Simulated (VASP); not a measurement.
**A VASP study of SnSe2 (r2SCAN + rVV10): structure first, properties next**

Aim: relax SnSe2 with r2SCAN + rVV10, compute its properties on that cell and hold them against experiment. The steps: relaxing cell and atoms (r2SCAN + rVV10), second relaxation, single point with fields (r2SCAN + rVV10), bands along the symmetry lines (r2SCAN + rVV10), density of states (r2SCAN + rVV10), vibrations at Γ (r2SCAN + rVV10), optical spectrum (r2SCAN + rVV10), bands along the symmetry lines (r2SCAN + rVV10 + SOC), bands along the symmetry lines (HSE06) and bands along the symmetry lines (TB-mBJ). The start is a cell from a database of measured crystal structures.

Program: VASP 6.6.1. Level of theory: r2SCAN with rVV10; plane waves and PAW (Sn_d, Se), in the first sound run; inputs show where later runs differ. Results are calculated unless marked as measured.

The experiments to compare with:

“Metallic conduction induced by direct anion site doping in layered SnSe2” (2016, pmc:4726434) reports for SnSe2, hexagonal layered, by powder X-ray diffraction (undoped polycrystalline, melt reaction and annealing): lattice constant a (a, undoped sample A) 3.81043 ± 0.00035 Å; lattice constant c (c, undoped sample A) 6.13279 ± 0.00037 Å.

For SnSe2, H1 hexagonal (CdI2-type, 1T) (commercial single crystal, neon medium, low pressure (value not stated), 300 K), “Unusual pressure-induced periodic lattice distortion in SnSe2” (2018, arxiv:1807.04993) gives, by Raman in diamond anvil cell, 488 nm excitation: Raman mode (Eg, approximate position in the low-pressure spectrum) about 120 cm⁻¹ [Rounded position in the low-pressure spectrum; exact pressure not stated, may not be …]; Raman mode (A1g, approximate position in the low-pressure spectrum) about 190 cm⁻¹ [Rounded position in the low-pressure spectrum; exact pressure not stated, may not be …].

Most raw output is cut from this account.

## 1. The structure

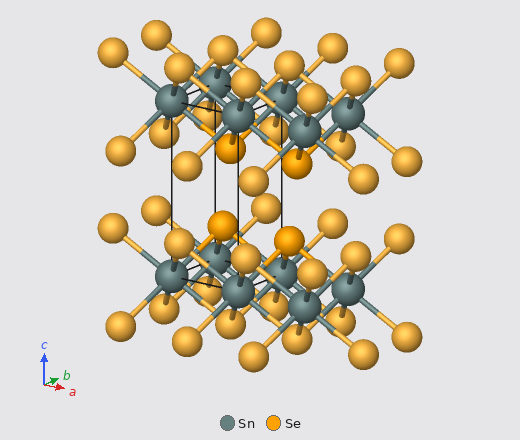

The starting structure, seen slightly off an axis (tin teal, selenium orange). 2×1×1 cells are drawn. Some periodic images of atoms are drawn too.

Structure file:

```xyz
3
Lattice="3.8110 0.0000 0.0000 -1.9055 3.3004 0.0000 0.0000 0.0000 6.1360" Properties=species:S:1:pos:R:3 pbc="T T T"
Sn    0.0000    0.0000    0.0000
Se    0.0000    2.2003    1.5279
Se    1.9055    1.1001    4.6081
```

## 2. Relaxing cell and atoms (r2SCAN + rVV10)

The start need not lie at this functional's minimum. ISIF = 3 frees volume, shape and positions, and EDIFFG sets the threshold on forces and stress at which the search stops. r2SCAN adds the kinetic-energy density, costs more than a GGA and is run with LASPH. LUSE_VDW switches on a nonlocal correlation term for dispersion.

INCAR reads:

```
SYSTEM = SnSe2
PREC = Accurate
ENCUT = 400
EDIFF = 1E-06
NELM = 100
ISMEAR = 0
SIGMA = 0.05
LREAL = .FALSE.
ALGO = Normal
METAGGA = R2SCAN
LUSE_VDW = .TRUE.
IVDW_NL = 2
BPARAM = 11.95
CPARAM = 0.0093
LASPH = .TRUE.
NBANDS = 19
LORBIT = 11
LWAVE = .FALSE.
LCHARG = .FALSE.
KPAR = 2
IBRION = 2
NSW = 60
ISIF = 3
EDIFFG = -0.01
```

POSCAR reads:

```
SnSe2
1.0
    3.8110000000      0.0000000000      0.0000000000
   -1.9055000000      3.3004228138      0.0000000000
    0.0000000000      0.0000000000      6.1360000000
Sn Se
1 2
Direct
    0.0000000000      0.0000000000      0.0000000000
    0.3333333333      0.6666666667      0.2490000000
    0.6666666667      0.3333333333      0.7510000000
```

KPOINTS reads:

```
Automatic mesh
0
Gamma
7 7 4
0 0 0
```

Potentials, in the order of the species: Sn_d and Se (PBE family, release 64).

On the command line:

```bash
$ mpirun -np 2 vasp_std
```

The job ended after 7.4 min (2 MPI ranks of Intel Xeon 6975P-C (Granite Rapids), shared host; peak memory 0.6 GiB; 14 min of CPU time).

The gap is read on the k-mesh alone, so it is an upper bound where the band edges lie off the mesh. The PAW data sets were made with PBE, which is usual practice but a small mismatch for other functionals. The run keeps the 12 symmetry operations of its start, so it cannot find a distortion of lower symmetry.

Step by step:

```
step  energy less that of the first step (eV)  largest force (eV/Å)  pressure (GPa)  volume (Å³)
   1                                   0.0000                0.5787            2.86        77.18
   2                                  -0.0038                0.3640           -2.71        82.42
   3                                  -0.0321                0.0681           -0.24        79.81
   4                                  -0.0321                0.0776           -0.17        79.76
   5                                  -0.0336                0.0381           -0.06        79.49
   6                                  -0.0338                0.0149            0.01        79.34
   7                                  -0.0338                0.0168            0.01        79.35
   8                                  -0.0338                0.0090           -0.03        79.35
   9                                  -0.0339                0.0042           -0.10        79.36
  10                                  -0.0339                0.0037           -0.08        79.34
  11                                  -0.0339                0.0034           -0.06        79.30
  12                                  -0.0339                0.0030           -0.04        79.20
  13                                  -0.0340                0.0020            0.01        79.01
```

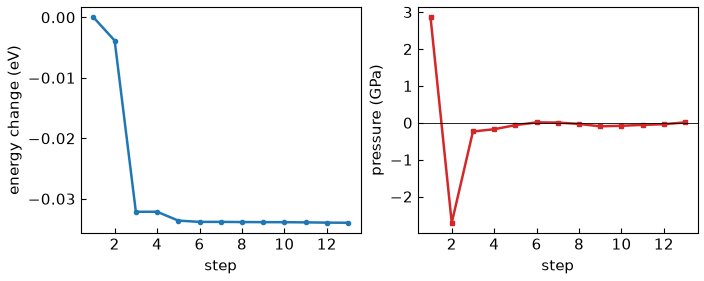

Energy and pressure along the relaxation.

```
conventional cell, symmetrised  before  after  change
                         a (Å)   3.811  3.829  +0.5 %
                         b (Å)   3.811  3.829  +0.5 %
                         c (Å)   6.136  6.221  +1.4 %
              volume (Å³/atom)   25.73  26.34  +2.4 %
```

The atoms that moved most (Å, as changes of fractional coordinates times the final cell):

```
atom     dx     dy      dz  length
 Se2  0.000  0.000   0.028   0.028
 Se3  0.000  0.000  -0.028   0.028
```

Final coordinates:

```xyz
3
Lattice="3.8293 0.0000 0.0000 -1.9147 3.3163 0.0000 0.0000 0.0000 6.2213" Properties=species:S:1:pos:R:3 pbc="T T T"
Sn    0.0000    0.0000    0.0000
Se    0.0000    2.2109    1.5773
Se    1.9147    1.1054    4.6440
```

Numbers from this step:

```
electrons                       : 26
bands                           : 19
irreducible k-points            : 28
symmetry operations             : 12
free energy (TOTEN)             : -53.9704 eV
Fermi energy                    : 3.866 eV
pressure                        : 0.01120 GPa
metallic                        : no
valence top at k                : 0.1429, 0, 0.25
conduction bottom at k          : 0, 0.4286, 0.25
least direct gap at k           : 0, 0.4286, 0.25
SCF cycles over all ionic steps : 84
gap on the k-mesh               : 1.034 eV
least direct gap on the k-mesh  : 1.459 eV
```

It ends with a largest force of 0.002 eV/Å and a pressure of 0.01 GPa. The volume lies +2.4 % from that of the database's start.

## 3. Second relaxation

The basis stayed that of the start cell while the cell moved. A rerun from the cell reached resets it; the error of the finite cutoff stays.

INCAR is that of step 2.

POSCAR reads:

```
SnSe2
1.0
    3.8293282261      0.0000000000      0.0000000000
   -1.9146641130      3.3162955232      0.0000000000
    0.0000000000      0.0000000000      6.2212929374
Sn Se
1 2
Direct
    0.0000000000      0.0000000000      0.0000000000
    0.3333333333      0.6666666667      0.2535250628
    0.6666666667      0.3333333333      0.7464749372
```

KPOINTS is that of step 2.

On the command line:

```bash
$ mpirun -np 2 vasp_std
```

Wall time 64 s (2 MPI ranks); peak memory 0.62 GiB.

Little changed from the start: no atom moved by 0.005 Å and no cell edge by 0.1 %.

Numbers from this step:

```
free energy (TOTEN)             : -53.9713 eV
pressure                        : 0.02173 GPa
SCF cycles over all ionic steps : 13
```

It ends with a largest force of 0.002 eV/Å and a pressure of 0.02 GPa. The volume moved by under 0.01 %: the run met its threshold at the first step.

## 4. Single point with fields (r2SCAN + rVV10)

A single point on the relaxed cell gives a clean self-consistent state, with density, ELF and potential written out.

Edit INCAR of step 3 so:

```diff
@@ -18,7 +18,5 @@
 LWAVE = .FALSE.
-LCHARG = .FALSE.
-KPAR = 2
-IBRION = 2
-NSW = 60
-ISIF = 3
-EDIFFG = -0.01
+LCHARG = .TRUE.
+ISIF = 2
+LELF = .TRUE.
+LVHAR = .TRUE.
```

POSCAR is that of step 3.

KPOINTS is that of step 3.

On the command line:

```bash
$ mpirun -np 2 vasp_std
```

It took 48 s on 2 MPI ranks; peak memory 0.46 GiB; 85 s of CPU time.

This step gave:

```
SCF cycles   : 13
bands        : 20
Fermi energy : 3.851 eV
pressure     : 0.02205 GPa
```

Valence electrons inside each PAW sphere by angular momentum. Sphere charges, by row:

```
atom  s (e)  p (e)  d (e)  tot (e)
 Sn1  1.019  1.047   10.1    12.17
 Se2   1.48  2.352  0.028     3.86
 Se3   1.48  2.352  0.028     3.86
```

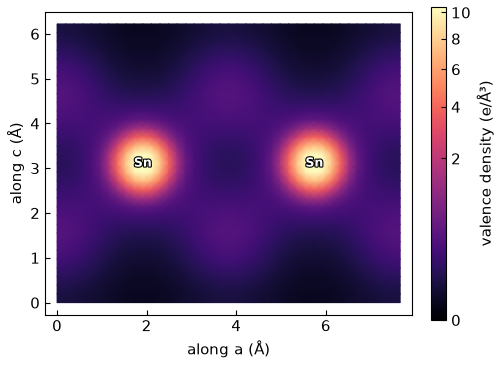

Valence density in the ac plane at fractional y = 0.000, with atoms of Sn within 0.2 Å of it. It is the smooth field of the valence electrons, not physical close to the nuclei. The map starts off the cell's origin, so that atoms lie inside it. The colour scale is stretched toward low values.

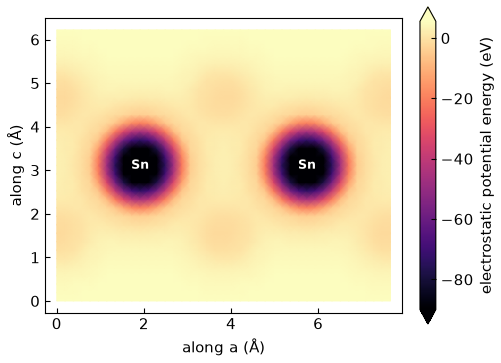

Electrostatic potential energy in the ac plane at fractional y = 0.000, with atoms of Sn within 0.2 Å of it. With pseudopotentials it is smooth inside the atoms' cores, unlike the true potential. The map starts off the cell's origin, so that atoms lie inside it.

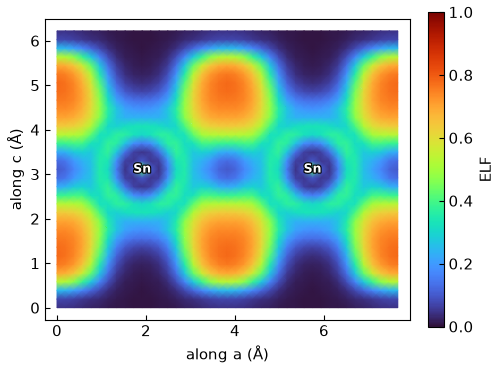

ELF in the ac plane at fractional y = 0.000, with atoms of Sn within 0.2 Å of it. It is the smooth field of the valence electrons, not physical close to the nuclei. The map starts off the cell's origin, so that atoms lie inside it.

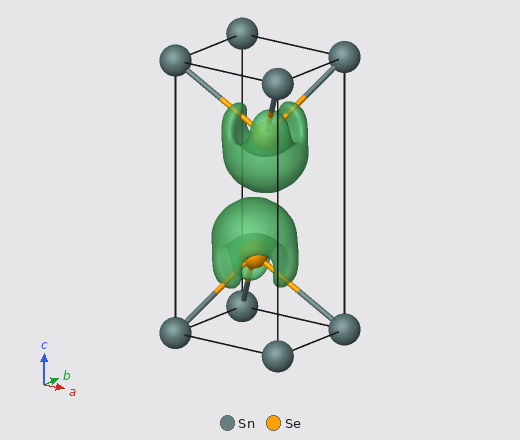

Surface of ELF = 0.84. Bonds to atoms that aren't drawn are left out.

In this run the pressure is 0.02 GPa, small enough to go on.

## 5. Bands along the symmetry lines (r2SCAN + rVV10)

The mesh alone shows little of the dispersion and can miss band extrema, so KPOINTS_OPT adds a path through the symmetry points after the self-consistent cycle.

Edit INCAR of step 4 so:

```diff
@@ -15,8 +15,6 @@
 LASPH = .TRUE.
-NBANDS = 19
+NBANDS = 26
 LORBIT = 11
 LWAVE = .FALSE.
-LCHARG = .TRUE.
-ISIF = 2
-LELF = .TRUE.
-LVHAR = .TRUE.
+LCHARG = .FALSE.
+KPAR = 2
```

POSCAR is that of step 4.

KPOINTS is that of step 4.

KPOINTS_OPT reads:

```
Line mode
16
Line-mode
Reciprocal
  0.00000000   0.00000000   0.00000000 GAMMA
  0.50000000   0.00000000   0.00000000 M

  0.50000000   0.00000000   0.00000000 M
  0.33333333   0.33333333   0.00000000 K

  0.33333333   0.33333333   0.00000000 K
  0.00000000   0.00000000   0.00000000 GAMMA

  0.00000000   0.00000000   0.00000000 GAMMA
  0.00000000   0.00000000   0.50000000 A

  0.00000000   0.00000000   0.50000000 A
  0.50000000   0.00000000   0.50000000 L

  0.50000000   0.00000000   0.50000000 L
  0.33333333   0.33333333   0.50000000 H

  0.33333333   0.33333333   0.50000000 H
  0.00000000   0.00000000   0.50000000 A

  0.50000000   0.00000000   0.50000000 L
  0.50000000   0.00000000   0.00000000 M

  0.33333333   0.33333333   0.00000000 K
  0.33333333   0.33333333   0.50000000 H
```

On the command line:

```bash
$ mpirun -np 2 vasp_std
```

The job ended after 2.4 min (2 MPI ranks; peak memory 0.63 GiB).

Spin-orbit coupling is off here; with elements this heavy it splits and shifts levels by tenths of an eV or more.

Numbers from this step:

```yaml
bands: 26
fermi_energy: 3.913 eV
pressure: 0.02210 GPa
least_gap_on_mesh_and_path: 0.9209 eV
least_direct_gap_on_mesh_and_path: 1.459 eV
valence_top_at_k: 0.08889, 0.08889, 0
conduction_bottom_at_k: 0.5, 0, 0.3333
```

Electronic bands along the path, in eV, zero at the valence-band top; v1 is the highest filled band, c1 the lowest empty one:

```
    point     v4     v3     v2     v1    c1    c2    c3    c4
        Γ  -0.60  -0.32  -0.32  -0.11  1.37  3.52  5.03  5.03
        M  -2.95  -2.56  -1.26  -0.29  1.38  4.21  5.73  5.78
        K  -3.61  -3.31  -1.58  -1.58  1.47  6.85  6.85  7.57
        Γ  -0.60  -0.32  -0.32  -0.11  1.37  3.52  5.03  5.03
        A  -0.70  -0.70  -0.16  -0.16  2.79  3.46  4.76  4.76
        L  -2.37  -2.01  -0.84  -0.69  0.98  4.58  5.14  6.27
        H  -4.15  -3.70  -0.41  -0.41  2.60  4.99  4.99  6.47
        A  -0.70  -0.70  -0.16  -0.16  2.79  3.46  4.76  4.76
jump to L  -2.37  -2.01  -0.84  -0.69  0.98  4.58  5.14  6.27
        M  -2.95  -2.56  -1.26  -0.29  1.38  4.21  5.73  5.78
jump to K  -3.61  -3.31  -1.58  -1.58  1.47  6.85  6.85  7.57
        H  -4.15  -3.70  -0.41  -0.41  2.60  4.99  4.99  6.47
```

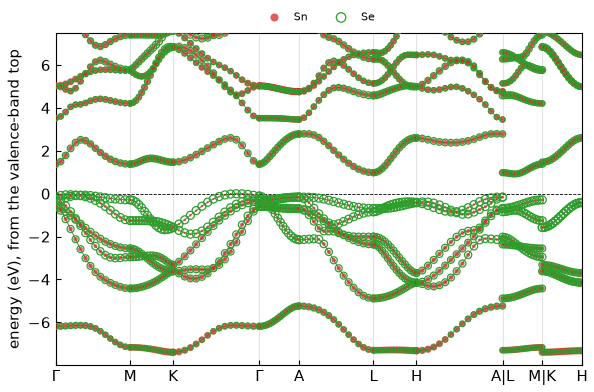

Electronic bands along the path; dots are coloured as in the legend, and their area grows with the weight.

The path lowers the gap by 0.11 eV against the mesh alone, so a band edge lies off the mesh.

## 6. Density of states (r2SCAN + rVV10)

A density of states needs more k-points than a total energy; ISMEAR = -5 takes tetrahedra, and LORBIT projects the states on the PAW spheres. The mesh is finer than in the run before.

Edit INCAR of step 5 so:

```diff
@@ -5,3 +5,3 @@
 NELM = 100
-ISMEAR = 0
+ISMEAR = -5
 SIGMA = 0.05
@@ -20 +20,2 @@
 KPAR = 2
+NEDOS = 2001
```

POSCAR is that of step 5.

KPOINTS reads:

```
Automatic mesh
0
Gamma
10 10 6
0 0 0
```

On the command line:

```bash
$ mpirun -np 2 vasp_std
```

Elapsed: 1.7 min, on 2 MPI ranks; peak memory 0.72 GiB; 3.3 min of CPU time.

Numbers from this step:

| Item | Value |
| --- | --- |
| irreducible k-points | 72 |
| free energy (TOTEN) | -53.9745 eV |
| Fermi energy | 3.639 eV |
| pressure | 0.01250 GPa |
| valence top at k | 0.1, 0.1, 0 |
| least direct gap at k | 0, 0, 0 |
| gap on the k-mesh | 0.9260 eV |
| least direct gap on the k-mesh | 1.480 eV |

The density of states has structure finer than the step of the table below, so its rows give means over 1 eV, whole bins alone (the curve runs from -12.0 to 8.88 eV). Peaks (eV: height): total -0.4: 5.00, 5.0: 3.44, 5.7: 4.47, 7.2: 3.29; Se p -2.5: 1.01, -0.4: 2.79, 2.3: 0.762, 5.7: 0.670; Sn p -2.5: 0.396, 5.0: 0.968, 5.7: 1.35, 7.2: 0.426; Sn s -7.2: 1.39, 2.3: 0.469; Sn d -0.4: 0.185, 7.2: 0.200, 8.6: 0.235.

States under -12.0 eV and over 8.9 eV are left out. Density of states against energy, zero at the valence-band top; means over each step; values in states/eV/cell:

```
energy (eV)  total    Se p     Sn p     Sn s     Sn d     Se s     Se d
         -8      0       0        0        0        0        0        0
         -7   1.24   0.172  0.00192    0.565  0.00365   0.0854  0.00923
         -6  0.730   0.106   9.1e-4    0.270  0.00197    0.122  0.00285
         -5  0.238  0.0686   0.0344   0.0103   6.7e-4   0.0110   6.8e-4
         -4   1.47   0.476    0.237  0.00245   0.0107   0.0258  0.00691
         -3   2.10   0.773    0.317   0.0103   0.0164   0.0312   0.0115
         -2   1.87   0.779    0.237  0.00820   0.0202   0.0246  0.00978
         -1   2.94    1.50    0.113   0.0120   0.0856   0.0192  0.00929
          0   1.42   0.810   0.0145  0.00153   0.0514  0.00447  0.00260
          1  0.271  0.0852  0.00365   0.0645  0.00453  0.00359  0.00525
          2   1.56   0.567   0.0298    0.365   0.0166   0.0170   0.0248
          3  0.174  0.0662  0.00444   0.0417  0.00221  0.00498  0.00202
          4  0.300  0.0278   0.0858  0.00167  0.00113   0.0269   0.0120
          5   2.08   0.279    0.589  0.00906  0.00945    0.103    0.107
          6   3.00   0.501    0.855  0.00518   0.0453   0.0544    0.189
          7   2.21   0.346    0.320  0.00816    0.126   0.0126    0.183
          8  0.655  0.0481   0.0213  0.00228   0.0568  0.00230   0.0715
```

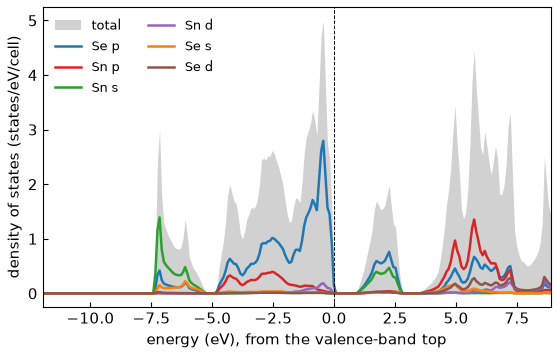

Density of states, plotted against energy.

The gap on this mesh is 0.93 eV. In the top eV of the valence band the largest shares in the PAW spheres are Se p 55 %; in the lowest eV of the conduction band, Se p 34 % and Sn s 23 %. The rest lies in smaller channels or between the spheres.

## 7. Vibrations at Γ (r2SCAN + rVV10)

Zone-centre modes test whether the atoms sit at a minimum within this cell. IBRION = 6 takes the force constants from differences of forces between displaced cells, so the forces must be tight.

INCAR reads:

```
SYSTEM = SnSe2
PREC = Accurate
ENCUT = 400
EDIFF = 1E-08
NELM = 100
ISMEAR = 0
SIGMA = 0.05
LREAL = .FALSE.
ALGO = Normal
METAGGA = R2SCAN
LUSE_VDW = .TRUE.
IVDW_NL = 2
BPARAM = 11.95
CPARAM = 0.0093
LASPH = .TRUE.
NBANDS = 19
LORBIT = 11
LWAVE = .FALSE.
LCHARG = .FALSE.
KPAR = 2
IBRION = 6
NFREE = 2
POTIM = 0.015
ISIF = 2
NSW = 1
```

POSCAR is that of step 6.

KPOINTS reads:

```
Automatic mesh
0
Gamma
13 13 7
0 0 0
```

On the command line:

```bash
$ mpirun -np 2 vasp_std
```

The job ended after 28 min (2 MPI ranks; peak memory 1.9 GiB; 56 min of CPU time).

The last energy, forces, stress and levels in OUTCAR belong to the last displaced cell, not to the cell of POSCAR.

This step gave:

| Quantity | Value |
| --- | --- |
| bands | 19 |
| irreducible k-points | 126 |
| pressure of the cell | 0.01250 GPa |
| largest force of the cell | 0.001685 eV/Å |

Transverse limit, no LO-TO splitting. Modes at Γ, with each element's share of the kinetic energy:

```
mode  frequency (cm⁻¹)  symmetry  Sn %  Se %
   1              -0.4  acoustic    43    57
   2              -0.4  acoustic    43    57
   3              -0.3  acoustic    43    57
   4             122.8        Eg     0   100
   5             122.8        Eg     0   100
   6             147.9        Eu    57    43
   7             147.9        Eu    57    43
   8             189.9       A1g     0   100
   9             250.0       A2u    57    43
```

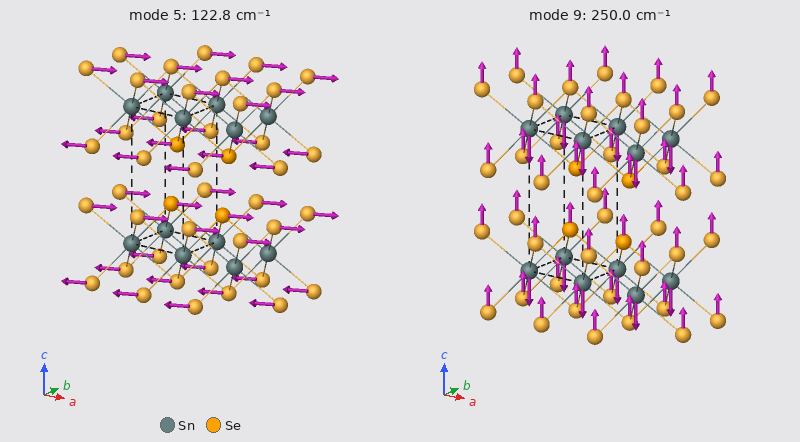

Displacement patterns of modes 5 and 9 at Γ; arrows are exaggerated. 2×1×1 cells are drawn. Some periodic images of atoms are drawn too.

The three acoustic modes lie within 0.4 cm⁻¹ of zero, and all others are real. By the characters of their eigenvectors the optical modes sort into (cm⁻¹) Raman active: Eg 123, A1g 190; infrared active: Eu 148, A2u 250. With a centre of inversion no mode is active in both.

## 8. Optical spectrum (r2SCAN + rVV10)

LOPTICS sums transitions from filled to empty bands. NBANDS is raised for it.

INCAR reads:

```
SYSTEM = SnSe2
PREC = Accurate
ENCUT = 400
EDIFF = 1E-06
NELM = 100
ISMEAR = 0
SIGMA = 0.05
LREAL = .FALSE.
ALGO = Normal
METAGGA = R2SCAN
LUSE_VDW = .TRUE.
IVDW_NL = 2
BPARAM = 11.95
CPARAM = 0.0093
LASPH = .TRUE.
NBANDS = 37
LORBIT = 11
LWAVE = .FALSE.
LCHARG = .FALSE.
KPAR = 2
LOPTICS = .TRUE.
NEDOS = 1500
CSHIFT = 0.1
```

POSCAR is that of step 7.

KPOINTS reads:

```
Automatic mesh
0
Gamma
10 10 6
0 0 0
```

On the command line:

```bash
$ mpirun -np 2 vasp_std
```

Elapsed: 2.5 min, on 2 MPI ranks; peak memory 0.75 GiB.

These are independent-particle spectra without excitons or local fields, and fine structure depends on the mesh and on CSHIFT.

This step gave:

```yaml
bands: 37
irreducible_k_points: 72
fermi_energy: 3.864 eV
pressure: 0.01211 GPa
```

The imaginary dielectric function has structure finer than the step of the table below, so its rows give means over 1 eV, whole bins alone (the curve runs from 0 to 25.0 eV). Peaks (eV: height): xx 3.6: 13.7, 4.3: 13.7, 5.6: 14.8, 8.8: 5.49; zz 2.0: 8.50, 5.6: 16.5, 6.1: 15.0, 9.0: 5.11.

Imaginary dielectric function against photon energy; means over each step:

```
photon energy (eV)     xx     zz
                 1  0.380  0.598
                 2   3.88   6.45
                 3   8.12   5.44
                 4   12.7   4.83
                 5   12.9   11.6
                 6   9.94   13.8
                 7   4.64   6.30
                 8   3.23   3.29
                 9   4.12   4.17
                10   2.54   3.19
                11   1.72   1.81
                12   1.37   1.32
                13   1.05   1.06
                14  0.919  0.765
                15  0.681  0.524
                16  0.474  0.457
                17  0.359  0.376
                18  0.310  0.324
                19  0.259  0.265
                20  0.206  0.214
                21  0.191  0.179
                22  0.147  0.154
                23  0.134  0.136
                24  0.115  0.114
```

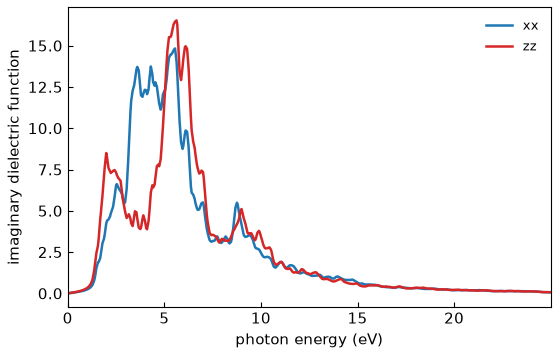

Imaginary dielectric function against photon energy.

Table of real dielectric function by photon energy:

```
photon energy (eV)       xx      zz
                 0     10.4    10.0
                 2     13.4    11.0
                 4     7.30    8.03
                 6    -2.74   0.479
                 8    -1.05   -1.51
                10    -2.08   -2.32
                12    -1.18   -1.08
                14   -0.667  -0.663
                16   -0.397  -0.281
                18  -0.0151  0.0202
                20    0.185   0.188
                22    0.325   0.322
                24    0.444   0.453
```

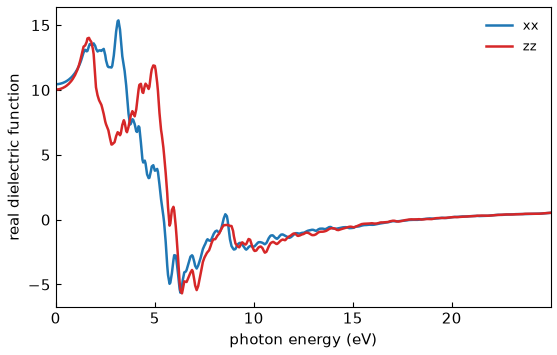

Real dielectric function, plotted against photon energy.

The mean of ε2 over directions passes 5 % of its top at 1.37 eV, against a least direct gap of 1.48 eV on this mesh; what lies under the gap is the tail of the broadening by CSHIFT. The indirect gap (0.92 eV in the band run) doesn't show, since phonons are left out.

(Part 1 of 2 ends here.)

[Lines on the potential files, build, host, timing and source positions are cut from VASP's logs without a mark.]

[Logs are printed without paths, hosts, clocks, repeated set-up lines and the standing remarks that a program may print on its own settings, such as how far it seeks lower states.]

[Hosts, paths, dates, database ids (printed as entryN), source tags and the programs' standing remarks are cut or masked in the printed files.]

[A measured line is paired with the nearest computed mode of its activity, which favours agreement.]

[In band tables of VASP the shares of atoms and orbitals are scaled to a sum of 1 inside the atoms' spheres.]
